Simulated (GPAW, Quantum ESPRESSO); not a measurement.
# Near-edge structure at the In K edge of CaIn (Pm-3m), part 3 of 4

Aim: the In K edge of CaIn (Pm-3m) by two routes, a Lanczos recursion (XSpectra) and a sum over empty bands (GPAW), to see which features are robust.

Quantum ESPRESSO 7.5 and GPAW 26.7.0; core-hole supercells, plane-wave PAW LDA.

So far. Step 7 (Spectrum with XCH, In atom 1 (Quantum ESPRESSO)): Main maxima below 30 eV (height): 7.1 eV (1.11) and 26.3 eV (0.98).  Step 8 (Ground state of the crystal (GPAW)): The mesh shows no gap, so the system is treated as a metal and the core electron is put at the Fermi level (neutral cell).

## Step 9: Spectrum without a core hole, In atom 1 (GPAW)

Level of this step: X-ray absorption from dipole matrix elements to empty bands, plane-wave PAW LDA (GPAW).

Without a hole the spectrum is the empty density of states of the right symmetry on the absorber, weighted by matrix elements. It needs only the small cell and serves as the baseline. The data set with a hole of occupation 0 only carries the core orbital.

Input file xas.py:

```python
import numpy as np
from ase import Atoms
from ase.parallel import parprint, paropen
from gpaw import GPAW, PW, FermiDirac, Mixer, MixerDif, setup_paths
from gpaw.test import gen
setup_paths.insert(0, '.')
gen('In', name='nch1s', xcname='LDA', corehole=(1, 0, 0), write_xml=True)
from gpaw.mpi import world
world.barrier()

atoms = Atoms('InCa',
    cell=[[3.84336532, 0, 0],
     [0, 3.84336532, 0],
     [0, 0, 3.84336532]],
    scaled_positions=[[0.5, 0.5, 0.5],
     [0, 0, 0]],
    pbc=True)
atoms.calc = calc = GPAW(legacy_gpaw=True, mode=PW(500, force_complex_dtype=True), xc='LDA', setups={0: 'nch1s'},
    kpts={'size': (9, 9, 9), 'gamma': True}, occupations=FermiDirac(0.1),
    charge=0, mixer=Mixer(0.1, 5, 50), maxiter=150,
    convergence={'density': 0.0001, 'eigenstates': 1e-6}, txt='scf.txt')
energy = atoms.get_potential_energy() + calc.get_reference_energy()
ef = calc.get_fermi_level()
out = dict(energy=energy, fermi=ef, forces=atoms.get_forces().tolist())
parprint(f'all-electron energy {energy:.4f} eV, Fermi level {ef:.4f} eV')
ev = np.array([[calc.get_eigenvalues(k, s) for k in range(len(calc.get_ibz_k_points()))] for s in range(calc.get_number_of_spins())])
out['homo'], out['lumo'], out['counts'] = ev[ev < ef].max(), ev[ev > ef].min(), sorted(set((ev < ef).sum((0, 2)).tolist()))
out['filled'] = (ev[:, 0] < ef).sum(1).tolist()

from ase.units import Ha
from gpaw.xas import dipole_matrix_elements
nb = int(calc.get_number_of_electrons() / 2) + 37
top = nb
nscf = calc.fixed_density(kpts={'size': (8, 8, 8), 'gamma': True},
    convergence={'eigenstates': 1.0}, txt='nscf.txt')
nscf.diagonalize_full_hamiltonian(nbands=nb)
cell = atoms.cell.array
ops = [cell.T @ U.T @ np.linalg.inv(cell.T) for U in nscf.wfs.kd.symmetry.op_scc]
E = np.arange(-25, 34, 0.1)
fwhm = np.interp(E, [4, 25], [7.91, 7.91])
Y, X, zero, highest = 0, 0, 1e9, 1e9
for spin in range(nscf.get_number_of_spins()):
    wfs = nscf.wfs
    A = dipole_matrix_elements(wfs.setups[0])
    eps = np.zeros((wfs.kd.nibzkpts, nb))
    d = np.zeros((3, A.shape[1], wfs.kd.nibzkpts, nb), complex)
    for kpt in wfs.kpt_u:
        if kpt.s == spin and 0 in kpt.P_ani:
            eps[kpt.k] = kpt.eps_n * Ha
            d[:, :, kpt.k] = (kpt.weight * wfs.nspins / 2) ** 0.5 * np.inner(A, kpt.P_ani[0])
    world.sum(eps)
    world.sum(d)
    T = np.einsum('amkn,bmkn->abkn', d, d.conj()).real
    T = sum(np.einsum('ai,ijkn,bj->abkn', R, T, R) for R in ops) / len(ops)
    empty = eps > ef
    zero, highest = min(zero, eps[empty].min()), min(highest, eps[:, top - 1].min())
    lines = [(eps, T, empty)] if spin == 0 else lines + [(eps, T, empty)]
for eps, T, empty in lines:
    f = np.einsum('aakn->akn', T).reshape(3, -1)
    x = eps.ravel() - zero
    w = np.interp(x, E, fwhm) / 2.35482
    g = np.exp(-0.5 * ((E[:, None] - x) / w) ** 2) / (w * (2 * np.pi) ** 0.5)
    Y = Y + (f * empty.ravel()) @ g.T
    X = X + (f * ~empty.ravel()) @ g.T
out.update(E=E.round(2).tolist(), xas=Y.tolist(), xes=X.tolist(), zero=zero, valid=highest - zero, nk=len(eps), nb=nb)
for i in range(0, len(E), 10):
    parprint(f'{E[i]:7.2f}', *(f'{v:10.3e}' for v in Y[:, i]))
import json
with paropen('out.json', 'w') as f:
    json.dump(out, f)
```

Command:

```
$ OMP_NUM_THREADS=1 mpirun -n 4 gpaw python xas.py
```

Numbers of over 12 decimals in the logs are rounded to 6 here.

Output:

```text
Input parameters:
  convergence: {density: 0.0001,
                eigenstates: 1e-06}
  kpts: {gamma: True,
         size: (9, 9, 9)}
  maxiter: 150
  mixer: {backend: pulay,
          beta: 0.1,
          method: separate,
          nmaxold: 5,
          weight: 50}
  mode: {ecut: 500.0,
         force_complex_dtype: True,
         name: pw}
  occupations: {fixmagmom: False,
                name: fermi-dirac,
[...]
*d    :     0.311949
--------------------------------

Diagonalizing with gridspacing h=0.050

state   all-electron     PAW
-------------------------------
5s:      -0.311406    -0.312130
5p:      -0.099218    -0.099945
4d:      -0.688051    -0.689005
*f:                    0.063553
-------------------------------
all-electron energy -178307.5434 eV, Fermi level 5.5692 eV
[...]
32.00  1.391e-08  1.391e-08  1.391e-08
  33.00  1.186e-08  1.186e-08  1.186e-08
[key lines of the parts left out:]
Converged after 12 iterations.
Dipole moment: (-0.000000, -0.000000, 0.000000) |e|*Ang
Free energy:     -6.858010
Fermi level: 5.56919
```

The In K spectrum, In atom 1, no core hole (energy from the lowest empty level; intensity scaled to a mean of 1 over the first 20 eV):

```tsv
E (eV)	intensity
-2.0	0.28
-0.5	0.44
1.0	0.63
2.5	0.80
4.0	0.95
5.5	1.07
7.0	1.14
8.5	1.16
10.0	1.13
11.5	1.09
13.0	1.05
14.5	1.03
16.0	1.02
17.5	1.01
19.0	1.00
20.5	0.98
22.0	0.96
23.5	0.97
25.0	1.00
26.5	1.02
28.0	1.03
29.5	0.98
```

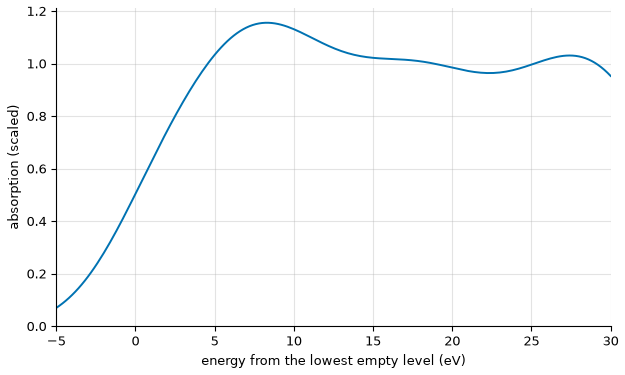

The In K edge, In atom 1, no core hole: main maxima at 8.2 eV.

Main maxima below 26 eV (height): 8.2 eV (1.16). 

The same matrix elements for filled bands give the In K emission of In atom 1 (ground-state approximation; energy from the lowest empty level, largest value 1):

```tsv
E (eV)	emission
-24.0	0.00
-22.5	0.00
-21.0	0.00
-19.5	0.00
-18.0	0.00
-16.5	0.00
-15.0	0.00
-13.5	0.00
-12.0	0.01
-10.5	0.04
-9.0	0.10
-7.5	0.22
-6.0	0.41
-4.5	0.66
-3.0	0.89
-1.5	1.00
0.0	0.93
1.5	0.72
3.0	0.46
```

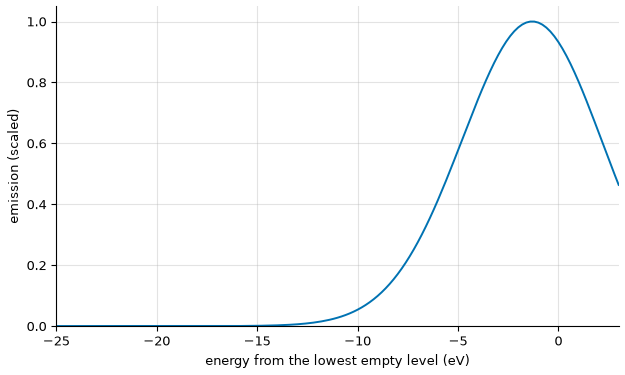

X-ray emission from the filled bands.

Emission maxima: -1.4 eV (1.00).

## Step 10: Reference energy of the supercell (GPAW)

Total energies of two programs can't be mixed, so the cell and mesh of GPAW's hole run get a reference energy of their own.

Input file scf.py:

```python
import numpy as np
from ase import Atoms
from ase.parallel import parprint, paropen
from gpaw import GPAW, PW, FermiDirac, Mixer, MixerDif, setup_paths
from gpaw.test import gen
setup_paths.insert(0, '.')
gen('In', name='nch1s', xcname='LDA', corehole=(1, 0, 0), write_xml=True)
from gpaw.mpi import world
world.barrier()

atoms = Atoms('In2Ca2',
    cell=[[3.84336532, 0, 3.84336532],
     [0, 3.84336532, 3.84336532],
     [-3.84336532, -3.84336532, 0]],
    scaled_positions=[[0.25, 0.25, 0.75],
     [0.75, 0.75, 0.25],
     [0, 0, 0],
     [0.5, 0.5, 0.5]],
    pbc=True)
atoms.calc = calc = GPAW(legacy_gpaw=True, mode=PW(500, force_complex_dtype=True), xc='LDA', setups={0: 'nch1s'},
    kpts={'size': (6, 6, 6), 'gamma': True}, occupations=FermiDirac(0.1),
    charge=0, mixer=Mixer(0.1, 5, 50), maxiter=150,
    convergence={'density': 0.0001, 'eigenstates': 1e-6}, txt='scf.txt')
energy = atoms.get_potential_energy() + calc.get_reference_energy()
ef = calc.get_fermi_level()
out = dict(energy=energy, fermi=ef, forces=atoms.get_forces().tolist())
parprint(f'all-electron energy {energy:.4f} eV, Fermi level {ef:.4f} eV')
ev = np.array([[calc.get_eigenvalues(k, s) for k in range(len(calc.get_ibz_k_points()))] for s in range(calc.get_number_of_spins())])
out['homo'], out['lumo'], out['counts'] = ev[ev < ef].max(), ev[ev > ef].min(), sorted(set((ev < ef).sum((0, 2)).tolist()))
out['filled'] = (ev[:, 0] < ef).sum(1).tolist()
import json
with paropen('out.json', 'w') as f:
    json.dump(out, f)
```

Command:

```
$ OMP_NUM_THREADS=1 mpirun -n 4 gpaw python scf.py
```

Output:

```text
Input parameters:
  convergence: {density: 0.0001,
                eigenstates: 1e-06}
  kpts: {gamma: True,
         size: (6, 6, 6)}
  maxiter: 150
  mixer: {backend: pulay,
          beta: 0.1,
          method: separate,
          nmaxold: 5,
          weight: 50}
  mode: {ecut: 500.0,
         force_complex_dtype: True,
         name: pw}
  occupations: {fixmagmom: False,
                name: fermi-dirac,
[...]
*s    :     0.688594
5p(1) :    -0.099218     1.008179
*p    :     0.900782
4d(10):    -0.688051     0.308169
*d    :     0.311949
--------------------------------

Diagonalizing with gridspacing h=0.050

state   all-electron     PAW
-------------------------------
5s:      -0.311406    -0.312130
5p:      -0.099218    -0.099945
4d:      -0.688051    -0.689005
*f:                    0.063553
-------------------------------
all-electron energy -356615.0922 eV, Fermi level 5.5684 eV
[key lines of the parts left out:]
Converged after 12 iterations.
Dipole moment: (-0.000000, -0.000000, -0.000000) |e|*Ang
Free energy:    -13.720438
Fermi level: 5.56839
```

Reference energy: -356615.092 eV with the cores included.

## Step 11: Spectrum with XCH, In atom 1 (GPAW)

The holes are 5.4 Å apart. The excited electron is kept in the cell, where it fills the lowest empty states and screens the hole. After the field has converged, empty bands are computed with the density fixed and the dipole matrix elements are summed.

Edit xas.py of step 9 so:

```diff
@@ -6,3 +6,3 @@
 setup_paths.insert(0, '.')
-gen('In', name='nch1s', xcname='LDA', corehole=(1, 0, 0), write_xml=True)
+gen('In', name='fch1s', xcname='LDA', corehole=(1, 0, 1), write_xml=True)
 from gpaw.mpi import world
@@ -10,12 +10,14 @@
 
-atoms = Atoms('InCa',
-    cell=[[3.84336532, 0, 0],
-     [0, 3.84336532, 0],
-     [0, 0, 3.84336532]],
-    scaled_positions=[[0.5, 0.5, 0.5],
-     [0, 0, 0]],
+atoms = Atoms('In2Ca2',
+    cell=[[3.84336532, 0, 3.84336532],
+     [0, 3.84336532, 3.84336532],
+     [-3.84336532, -3.84336532, 0]],
+    scaled_positions=[[0.25, 0.25, 0.75],
+     [0.75, 0.75, 0.25],
+     [0, 0, 0],
+     [0.5, 0.5, 0.5]],
     pbc=True)
-atoms.calc = calc = GPAW(legacy_gpaw=True, mode=PW(500, force_complex_dtype=True), xc='LDA', setups={0: 'nch1s'},
-    kpts={'size': (9, 9, 9), 'gamma': True}, occupations=FermiDirac(0.1),
-    charge=0, mixer=Mixer(0.1, 5, 50), maxiter=150,
+atoms.calc = calc = GPAW(legacy_gpaw=True, mode=PW(500, force_complex_dtype=True), xc='LDA', setups={0: 'fch1s'},
+    kpts={'size': (6, 6, 6), 'gamma': True}, occupations=FermiDirac(0.1),
+    charge=-1, mixer=Mixer(0.1, 5, 50), maxiter=150,
     convergence={'density': 0.0001, 'eigenstates': 1e-6}, txt='scf.txt')
@@ -31,10 +33,9 @@
 from gpaw.xas import dipole_matrix_elements
-nb = int(calc.get_number_of_electrons() / 2) + 37
-top = nb
-nscf = calc.fixed_density(kpts={'size': (8, 8, 8), 'gamma': True},
-    convergence={'eigenstates': 1.0}, txt='nscf.txt')
-nscf.diagonalize_full_hamiltonian(nbands=nb)
+nb = int(calc.get_number_of_electrons() / 2) + 71
+top, nb = nb, nb + 8 + nb // 12
+nscf = calc.fixed_density(kpts={'size': (7, 7, 7), 'gamma': True}, nbands=nb,
+    convergence={'bands': top, 'eigenstates': 1e-5}, maxiter=60, txt='nscf.txt')
 cell = atoms.cell.array
 ops = [cell.T @ U.T @ np.linalg.inv(cell.T) for U in nscf.wfs.kd.symmetry.op_scc]
-E = np.arange(-25, 34, 0.1)
+E = np.arange(-6, 34, 0.1)
 fwhm = np.interp(E, [4, 25], [7.91, 7.91])
```

Command:

```
$ OMP_NUM_THREADS=1 mpirun -n 4 gpaw python xas.py
```

Output:

```text
Input parameters:
  charge: -1
  convergence: {density: 0.0001,
                eigenstates: 1e-06}
  kpts: {gamma: True,
         size: (6, 6, 6)}
  maxiter: 150
  mixer: {backend: pulay,
          beta: 0.1,
          method: separate,
          nmaxold: 5,
          weight: 50}
  mode: {ecut: 500.0,
         force_complex_dtype: True,
         name: pw}
  occupations: {fixmagmom: False,
                name: fermi-dirac,
                width: 0.1}
  setups: {0: fch1s}

Initialize ...

[... PAW data sets ...]

Reference energy: -328600.020088  # eV

Spin-paired calculation

[... convergence settings ...]
Symmetries present (total): 24
  [... symmetry matrices ...]

216 k-points: 6 x 6 x 6 Monkhorst-Pack grid + [1/12,1/12,1/12]
16 k-points in the irreducible part of the Brillouin zone
       k-points in crystal coordinates                weights
   0:     0.00000000    0.00000000    0.00000000          1/216
   1:     0.16666667    0.16666667   -0.16666667          8/216
   2:     0.16666667    0.16666667    0.00000000          6/216
   3:     0.33333333    0.16666667   -0.16666667         12/216
   4:     0.33333333    0.33333333   -0.33333333          8/216
   5:     0.33333333    0.33333333   -0.16666667         24/216
   6:     0.33333333    0.33333333    0.00000000          6/216
   7:     0.33333333    0.33333333    0.33333333         12/216
   8:     0.50000000    0.33333333   -0.33333333         24/216
   9:     0.50000000    0.33333333   -0.16666667         24/216
          ...
  15:     0.50000000    0.50000000    0.50000000          4/216

Wave functions: Plane wave expansion
  Cutoff energy: 500.000 eV
  Number of coefficients (min, max): 2854, 2899
  Pulay-stress correction: 0.000000 eV/Ang^3 (de/decut=0.000000)
  Using FFTW library
  Wavefunction extrapolation:
    Improved wavefunction reuse through dual PAW basis

Occupation numbers: Fermi-Dirac:
  width: 0.1000  # eV

Eigensolver
   Davidson(niter=2)

Densities:
  Coarse grid: 30*30*30 grid
  Fine grid: 60*60*60 grid
  Total Charge: 0.000000

Density mixing:
  Method: separate
  Backend: pulay
  Linear mixing parameter: 0.1
  old densities: 5
  Width of damping distribution: 1.1
  Damping of long wavelength oscillations: 50

[... Hamiltonian set-up ...]
Number of atoms: 4
Number of atomic orbitals: 28
Number of bands in calculation: 28
Number of valence electrons: 47
Bands to converge: occupied

... initialized

Initializing position-dependent things.

Density initialized from atomic densities
Creating initial wave functions:
  28 bands from LCAO basis set

                   In

             Ca

       In
             Ca

Atomic positions and initial magnetic moments

Positions:
   0 In    -1.921683   -1.921683    1.921683    ( 0.0000,  0.0000,  0.0000)
   1 In     1.921683    1.921683    5.765048    ( 0.0000,  0.0000,  0.0000)
   2 Ca     0.000000    0.000000    0.000000    ( 0.0000,  0.0000,  0.0000)
   3 Ca     0.000000    0.000000    3.843365    ( 0.0000,  0.0000,  0.0000)

Unit cell:
           periodic     x           y           z      points  spacing
  1. axis:    yes    3.843365    0.000000    3.843365    30     0.1479
  2. axis:    yes    0.000000    3.843365    3.843365    30     0.1479
  3. axis:    yes   -3.843365   -3.843365    0.000000    30     0.1479

  Lengths:   5.435339   5.435339   5.435339
  Angles:  120.000000 120.000000  60.000000

Effective grid spacing dv^(1/3) = 0.1614

iter:   1   -23.341787
iter:   2   -23.145485   -0.85  -1.25
iter:   3   -22.507012   -1.25  -1.33
iter:   4   -22.459942   -1.91  -1.56
iter:   5   -22.481252   -2.26  -1.70
iter:   6   -22.539793   -1.88  -1.96
iter:   7   -22.429244   -2.33  -1.92
iter:   8   -22.423454   -3.86  -2.48
iter:   9   -22.423369c  -4.78  -3.09
iter:  10   -22.423409c  -5.19  -3.17
iter:  11   -22.423362c  -5.77  -3.28
iter:  12   -22.423338c  -6.20c -3.96
iter:  13   -22.423333c  -6.79c -3.97
iter:  14   -22.423323c  -6.54c -4.03c

Converged after 14 iterations.

Dipole moment: (-0.283790, -0.283790, -0.283790) |e|*Ang

Energy contributions relative to reference atoms: (reference = -328600.020088)

Kinetic:        +24.384070
Potential:      -19.430681
External:        +0.000000
XC:             -26.724349
Entropy (-ST):   -0.066771
Local:           -0.618978
SIC:             +0.000000
--------------------------
Free energy:    -22.456709
Extrapolated:   -22.423323

Showing only first 2 kpts
 Kpt  Band  Eigenvalues  Occupancy
  0    21      3.95382    2.00000
  0    22      3.95382    2.00000
  0    23      8.05747    0.00000
  0    24      8.05747    0.00000

  1    21      4.08804    2.00000
  1    22      4.71521    1.99998
  1    23      6.40374    0.00917
[...]
Fermi level: 5.86575

No gap
No difference between direct/indirect transitions

Forces in eV/Ang:
  0 In    0.00000   -0.00000    0.00000
  1 In   -0.00000    0.00000    0.00000
  2 Ca    0.00000    0.00000   -0.00000
  3 Ca    0.00000   -0.00000   -0.00000
Scalar-relativistic atomic LDA calculation for In (Indium, Z=49)
Core hole in 1s state (1s occupation: 1.0)
750 radial gridpoints.
|------------------------------------------------|
|------------------------------------------------|
[... the atom generator's iteration count ...]

Energy contributions:
-------------------------
Kinetic:    +5011.498431
XC:          -139.186330
Potential:  -9717.082001
-------------------------
Total:      -4844.769900

state      eigenvalue         ekin         rmax
-----------------------------------------------
1s^1.0 : -1041.429737  1307.814509        0.019
2s^2.0 :  -158.894443   276.621694        0.107
2p^6.0 :  -144.457712   265.266805        0.085
3s^2.0 :   -30.906173    78.936934        0.310
3p^6.0 :   -25.920716    73.967952        0.302
3d^10.0:   -17.751812    67.653522        0.251
4s^2.0 :    -5.129466    21.303129        0.750
4p^6.0 :    -3.583045    18.210022        0.788
4d^10.0:    -1.255654    12.089910        0.885
5s^2.0 :    -0.660150     2.990870        1.992
5p^1.0 :    -0.387573     1.875673        2.413
-----------------------------------------------
(units: Bohr and Hartree)

Generating PAW setup
Kinetic energy of the core from tauc = 5003.343445099466
Cutoffs:
rc(s)=2.240
rc(p)=2.350
rc(d)=2.170
rc(vbar)=2.230
rc(comp)=2.150
rc(nct)=2.350

Kinetic energy of the core states: 4882.741918
Charge: 1.0
Core electrons: 35.0
Valence electrons: 13.0
Pseudo-core charge: 0.399899
Shape function alpha=2.163
Pseudo-electron charge 6.108974
state    eigenvalue         norm
--------------------------------
5s(2) :    -0.660150     1.151852
*s    :     0.339850
5p(1) :    -0.387573     1.028477
*p    :     0.612427
4d(10):    -1.255654     0.237689
*d    :    -0.255654
--------------------------------

Diagonalizing with gridspacing h=0.050

state   all-electron     PAW
-------------------------------
5s:      -0.660150    -0.661222
5p:      -0.387573    -0.389203
4d:      -1.255654    -1.256519
*f:                   -0.025681
-------------------------------
all-electron energy -328622.4434 eV, Fermi level 5.8658 eV
[...]
31.00  1.571e-08  1.571e-08  1.571e-08
  32.00  1.490e-08  1.490e-08  1.490e-08
  33.00  1.408e-08  1.408e-08  1.408e-08
```

[end of part 3 of 4]

[Banner, clock and machine lines of the logs are left out without a mark of their own.]

[Logs are printed without paths, hosts, clocks, repeated set-up lines and the standing remarks that a program may print on its own settings, such as how far it seeks lower states.]

[Hosts, paths, dates, database ids (printed as entryN), source tags and the programs' standing remarks are cut or masked in the printed files.]

[Lists of maxima count a maximum above −3 eV only where it reaches 4 % of the highest in the window and stands out from its surroundings by 2 % of it (1.5 % where it reaches 55 %); shoulders and weaker maxima are passed over, and of the rest the first, up to two pre-edge ones and the few strongest are named.]
